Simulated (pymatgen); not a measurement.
# SrI₂ seen with X-rays and with neutrons

SrI₂, orthorhombic, space group Pnma (No. 62), a = 12.328 Å, b = 4.920 Å and c = 8.384 Å. Both patterns were computed from this one structure by kinematic theory, for Cu Kα₁ radiation (1.5406 Å) and neutrons of 2.52 Å (nuclear scattering alone). The axis Q = 4π sin θ/λ doesn’t depend on the wavelength, so lines of the same planes stand at the same place.

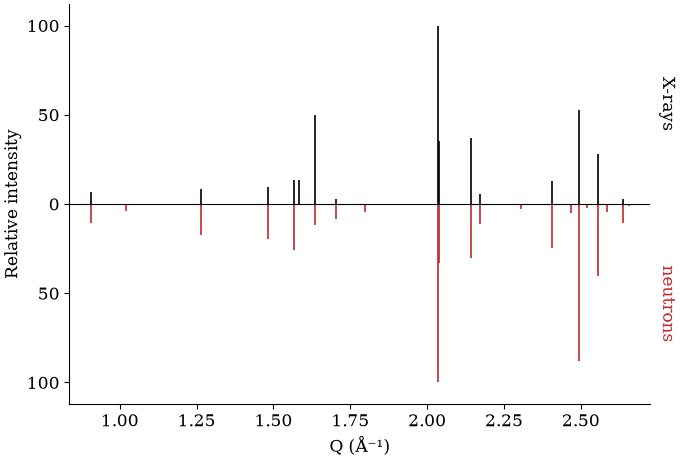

(112), at d = 3.089 Å, is the strongest line with both in the range shown. (312) goes from 53 % with X-rays to 88 % with neutrons. (210) goes from 50 % with X-rays to 12 % with neutrons. X-rays scatter from electrons, so I with 53 of them outweighs Sr with 38, and the atoms' scattering falls off towards high Q. Neutrons scatter from nuclei, without such a fall-off, and with scattering lengths that have nothing to do with the number of electrons: 5.3 fm for I and 7.0 fm for Sr. The X-ray pattern was computed with B factors of 0.5 to 0.6 Å², the neutron pattern with B factors of 0.2 to 0.3 Å². Both patterns are scaled to their strongest line in the range shown; lines under about 2 % are missing.

Run times and hardware (pymatgen, SrI2), all on 1 thread of AMD EPYC 9R14 (Zen 4), shared host:

| run | wall time |
| --- | --- |
| X-ray powder pattern | 3 s |
| neutron powder pattern | 2.9 s |
